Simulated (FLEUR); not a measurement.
# Energy of WC along an even scaling of the cell

System: WC (Fm-3m, 2 atoms in the cell).
Method: Kohn-Sham DFT of a periodic cell, PBEsol, all-electron, no spin polarisation (FLEUR MaX-R8.1 (later development tree)).

The 7 runs differ only in the geometry, by an even scaling of the cell at fixed fractional positions. The structure derives from a Materials Project entry.

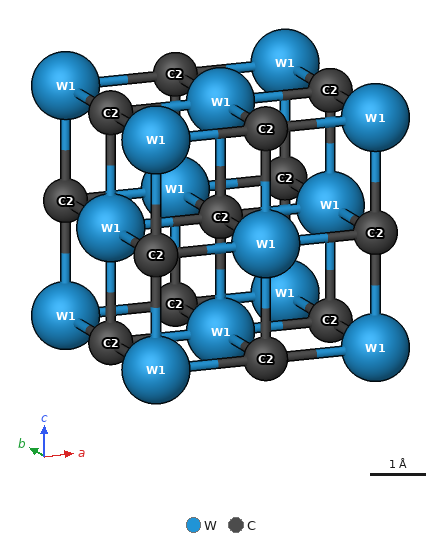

Figure 1. The structure of run 4 (ball-and-stick view of the cell 4 times as large as that of the calculation, set on its symmetry axes, seen slightly off an axis; atoms are numbered from 1 in the order of the input). An atom can appear more than once, as a periodic image.

### Input of run 4
```
<?xml version="1.0" encoding="UTF-8" standalone="no"?>
<fleurInput fleurInputVersion="0.39">
   <comment>
      WC                                                                                                  
   </comment>
   <calculationSetup>
      <cutoffs Kmax="5.07" Gmax="15.7" GmaxXC="15.7" numbands="0"/>
      <scfLoop itmax="60" minDistance="0.00001" maxIterBroyd="15" imix="Anderson" alpha="0.05" precondParam="0.0" spinf="2.0" sdNocoIR="T"/>
      <coreElectrons ctail="T" frcor="F" kcrel="0" coretail_lmax="0"/>
      <xcFunctional name="PBEs" relativisticCorrections="F"/>
      <magnetism jspins="1"/>
      <soc l_soc="F" theta="0.0" phi="0.0" spav="F"/>
      <expertModes spex="0" secvar="F"/>
      <geometryOptimization l_f="T" forcealpha="1.0" forcemix="BFGS" epsdisp="0.0005" epsforce="0.0002"/>
      <ldaU l_linMix="F" mixParam="0.05" spinf="1.0"/>
   </calculationSetup>
   <cell>
      <bzIntegration valenceElectrons="32.0" mode="hist" fermiSmearingEnergy="0.00183747">
         <kPointListSelection listName="default-1"/>
         <!-- k-points included here -->
         <xi:include xmlns:xi="http://www.w3.org/2001/XInclude" href="kpts.xml"> </xi:include>
      </bzIntegration>
      <!-- symmetry operations included here -->
      <xi:include xmlns:xi="http://www.w3.org/2001/XInclude" href="sym.xml"> </xi:include>
      <bulkLattice scale="1.0">
         <bravaisMatrix>
            <row-1>    0.0000000000000000     4.1435722377924256     4.1435722377924256</row-1>
            <row-2>    4.1435722377924256     0.0000000000000000     4.1435722377924256</row-2>
            <row-3>    4.1435722377924256     4.1435722377924256     0.0000000000000000</row-3>
         </bravaisMatrix>
      </bulkLattice>
   </cell>
   <atomSpecies>
      <species name="Tungsten (W)" element="W" atomicNumber="74">
         <mtSphere radius="2.3" gridPoints="783" logIncrement="0.017"/>
         <atomicCutoffs lmax="9" lnonsphr="9"/>
         <electronConfig flipSpins="F">
            <coreConfig>(1s1/2) (2s1/2) (2p1/2) (2p3/2) (3s1/2) (3p1/2) (3p3/2) (4s1/2) (3d3/2) (3d5/2) (4p1/2) (4p3/2) (4d3/2) (4d5/2)</coreConfig>
            <valenceConfig>(5s1/2) (5p1/2) (5p3/2) (6s1/2) (4f5/2) (4f7/2) (5d3/2) (5d5/2)</valenceConfig>
            <stateOccupation state="(5d3/2)" spinUp="0.800000" spinDown="0.800000"/>
            <stateOccupation state="(5d5/2)" spinUp="1.200000" spinDown="1.200000"/>
         </electronConfig>
         <energyParameters s="6" p="6" d="5" f="4"/>
         <lo type="SCLO" l="0" n="5" eDeriv="0"/>
         <lo type="SCLO" l="1" n="5" eDeriv="0"/>
         <lo type="SCLO" l="2" n="5" eDeriv="2"/>
         <lo type="SCLO" l="3" n="4" eDeriv="2"/>
      </species>
      <species name="Carbon (C)" element="C" atomicNumber="6">
         <mtSphere radius="1.42" gridPoints="487" logIncrement="0.021"/>
         <atomicCutoffs lmax="8" lnonsphr="8"/>
         <electronConfig flipSpins="F">
            <coreConfig>(1s1/2)</coreConfig>
            <valenceConfig>(2s1/2) (2p1/2) (2p3/2)</valenceConfig>
            <stateOccupation state="(2p1/2)" spinUp="0.333333" spinDown="0.333333"/>
            <stateOccupation state="(2p3/2)" spinUp="0.666667" spinDown="0.666667"/>
         </electronConfig>
         <energyParameters s="2" p="2" d="3" f="4"/>
         <lo type="SCLO" l="0" n="2" eDeriv="2"/>
         <lo type="SCLO" l="1" n="2" eDeriv="2"/>
         <lo type="SCLO" l="2" n="3" eDeriv="2"/>
      </species>
   </atomSpecies>
   <atomGroups>
      <atomGroup species="Tungsten (W)">
         <relPos label="                   1">.0000000000 .0000000000 .0000000000</relPos>
         <force calculate="T" relaxXYZ="TTT"/>
      </atomGroup>
      <atomGroup species="Carbon (C)">
         <relPos label="                   2">1.000/2.000 1.000/2.000 1.000/2.000</relPos>
         <force calculate="T" relaxXYZ="TTT"/>
      </atomGroup>
   </atomGroups>
   <output dos="F" band="F" slice="F">
      <checks vchk="F" cdinf="F"/>
      <bandDOS minEnergy="-.5*Htr" maxEnergy="0.5*Htr" sigma="0.015" storeEVData="T"/>
      <vacuumDOS vacdos="F" integ="F" star="F" nstars="0" locx1="0.0" locy1="0.0" locx2="0.0" locy2="0.0" nstm="0" tworkf="0.0"/>
      <unfoldingBand unfoldBand="F" supercellX="1" supercellY="1" supercellZ="1"/>
      <plotting iplot="0" polar="F">
         <plot TwoD="T" vec1="  1.0  0.0  0.0" vec2="  0.0  1.0  0.0" vec3="  0.0  0.0  1.0" zero="  0.0  0.0  0.0" file="plot"/>
      </plotting>
      <chargeDensitySlicing numkpt="0" minEigenval="0.0" maxEigenval="0.0" nnne="0" pallst="F"/>
      <specialOutput eonly="F"/>
      <moessbauerParams electricFieldGradient="T" isomerShift="T" coreHyperfine="T" valenceHyperfine="T"/>
      <magneticCircularDichroism mcd="F" energyLo="-10.0" energyUp="0.0"/>
   </output>
  <!-- We include the file relax.xml here to enable relaxations (see documentation) -->
  <xi:include xmlns:xi="http://www.w3.org/2001/XInclude" href="relax.xml"> <xi:fallback/> </xi:include>
</fleurInput>
```

Command:
```bash
inpgen -f crystal.txt -profile fastHighL; fleur_MPI
```

Lattice vectors (Å) and fractional positions of run 4:
```
   0.000000    2.192684    2.192684
   2.192684    0.000000    2.192684
   2.192684    2.192684    0.000000
W   0.000000  0.000000  0.000000
C   0.500000  0.500000  0.500000
```

Run 2 has the same physical settings and fractional positions; its lattice vectors (Å) are:
```
   0.000000    2.163050    2.163050
   2.163050    0.000000    2.163050
   2.163050    2.163050    0.000000
```

### Results, with one run withheld

```tsv
run	volume per atom (Å³)	free energy per atom, from the lowest run given (meV)
1	9.910	14.45
2	10.120	?
3	10.331	0.00
4	10.542	8.55
5	10.753	26.15
6	10.964	51.99
7	11.175	85.04
```

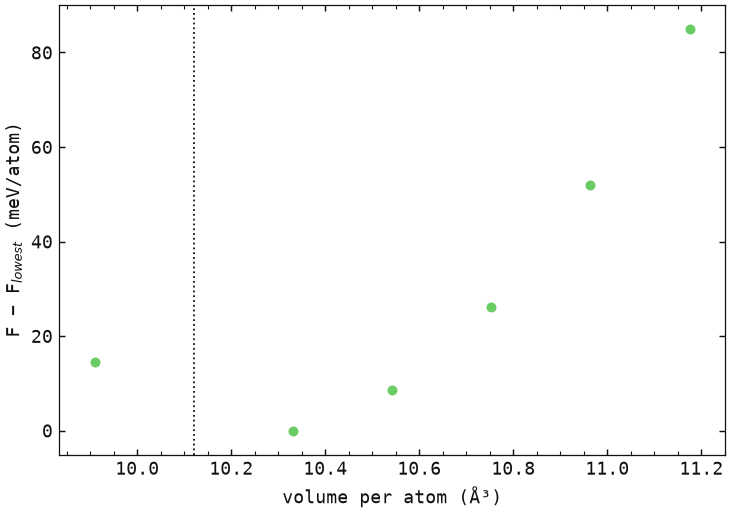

Figure 2. Free energy per atom of the runs given; the dotted line marks run 2.

Estimate the energy of run 2 from the others.

A cubic polynomial in V^(−2/3) (the Birch–Murnaghan form), fitted to the 6 runs given, misses them by at most 0.03 meV per atom. With x = V^(−2/3) − 0.20725 Å⁻², it reads F = 12.439 − 5696.2 x + 6.1714e+05 x² + 5.3003e+05 x³ (meV per atom). At run 2 it gives 1.60 meV per atom, and the run itself gives 1.57. The fit has its minimum at 10.256 Å³ per atom, where V d²F/dV² gives 389 GPa: the bulk modulus at this level, since symmetry fixes the shape and the positions.

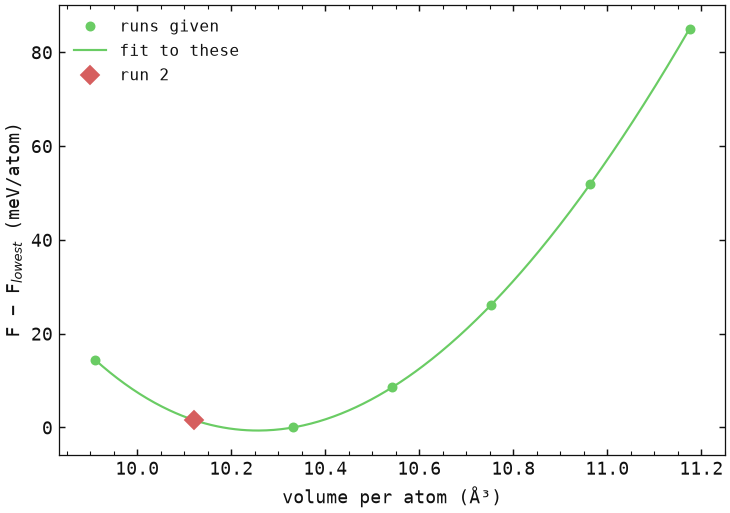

Figure 3. The fit and the withheld run.

### Output (run 2)
```
Welcome to FLEUR        (www.flapw.de)
      MaX-Release 8.1          (www.max-centre.eu)

 ========== k-point set info ==========
 Selected k-point list: default-1
 k-point list type: mesh
 10 x 10 x 10
 Number of k points: 47

 ------------Calculation Setup---------------------------
 Number of MPI-tasks      :            1
 Number of PE/node        :            1
 Number of OMP-threads    :            1
 Most efficient MPI parallelization for:
           1          47
 Additional eigenvalue parallelization possible
 Number of basis functions:          367
 Approximate size of matrices (H+S) per k-point:         0.002 GB
 --------------------------------------------------------

 Iteration:     1   Distance:      27.58143046 me/bohr^3

 Iteration:     2   Distance:      23.41749316 me/bohr^3

 Iteration:     3   Distance:       8.55535585 me/bohr^3

 Iteration:     4   Distance:       7.51144714 me/bohr^3

 Iteration:     5   Distance:       3.56418887 me/bohr^3

 Iteration:     6   Distance:       1.41832831 me/bohr^3

 Iteration:     7   Distance:       0.31630073 me/bohr^3

 Iteration:     8   Distance:       0.20724863 me/bohr^3

 Iteration:     9   Distance:       0.02878466 me/bohr^3

 Iteration:    10   Distance:       0.02704429 me/bohr^3

 Iteration:    11   Distance:       0.00761896 me/bohr^3

 Iteration:    12   Distance:       0.00169531 me/bohr^3

 Iteration:    13   Distance:       0.00093088 me/bohr^3

 Iteration:    14   Distance:       0.00002248 me/bohr^3

 Iteration:    15   Distance:       0.00002680 me/bohr^3

 Iteration:    16   Distance:       0.00002234 me/bohr^3

 Iteration:    17   Distance:       0.00000570 me/bohr^3

 ********************************************************************
 Run finished successfully
 Stop message:
   all done
 ********************************************************************
```

Notes: Spin–orbit coupling is left out, which matters for W.

Wall times with 2 atoms in the input: PBEsol equation of state (6 runs), 23 to 26 s each; PBEsol single point, 48 s. They ran on one thread of Intel Xeon 6975P-C (Granite Rapids). This isn't a like-for-like benchmark. The hosts were shared with other jobs, which can slow a run.
